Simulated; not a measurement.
# Thermal expansion of SrO

SrO (space group Fm3̄m, No. 225); a = 5.195 Å. Computed with PBE phonons in the quasi-harmonic approximation.

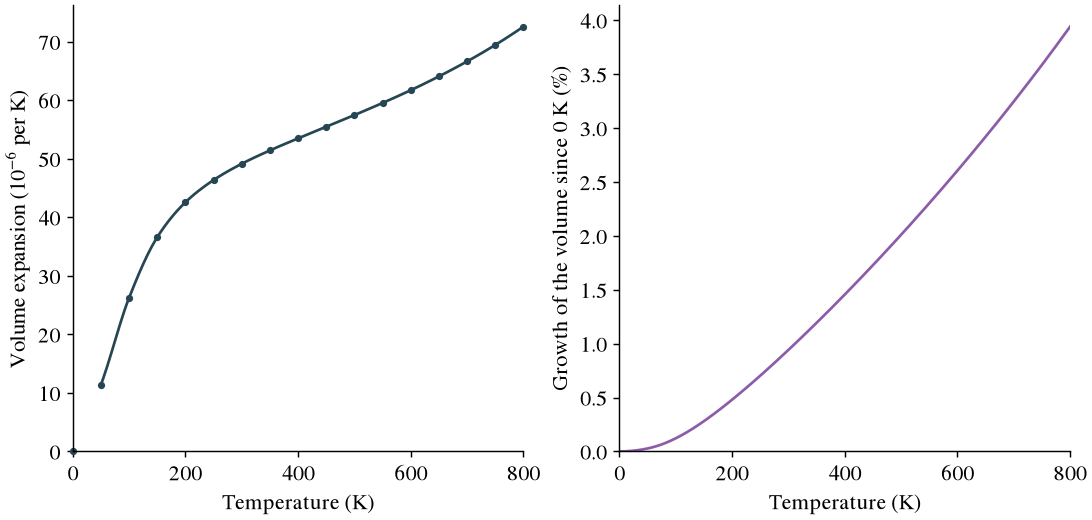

At 300 K the volume grows by 49.1 × 10⁻⁶ per kelvin, which is 16.4 × 10⁻⁶ for a length. From 0 to 800 K the volume grows by 3.94 % in all. These are quasi-harmonic values: phonons at several volumes, no other anharmonic effects.

Measured cost of this study's runs, whether or not they are used above (unnamed code, PBE, SrO, 2 atoms, k-mesh 8×8×8), all on 4 threads of Arm Neoverse V1, shared host:

| run | cutoff | q-mesh | wall time |
| --- | --- | --- | --- |
| cell relaxation | 420 eV | – | 2.9 s |
| DFPT phonons and thermal expansion | 487.2 eV | 4×4×4 | 9.2 min |
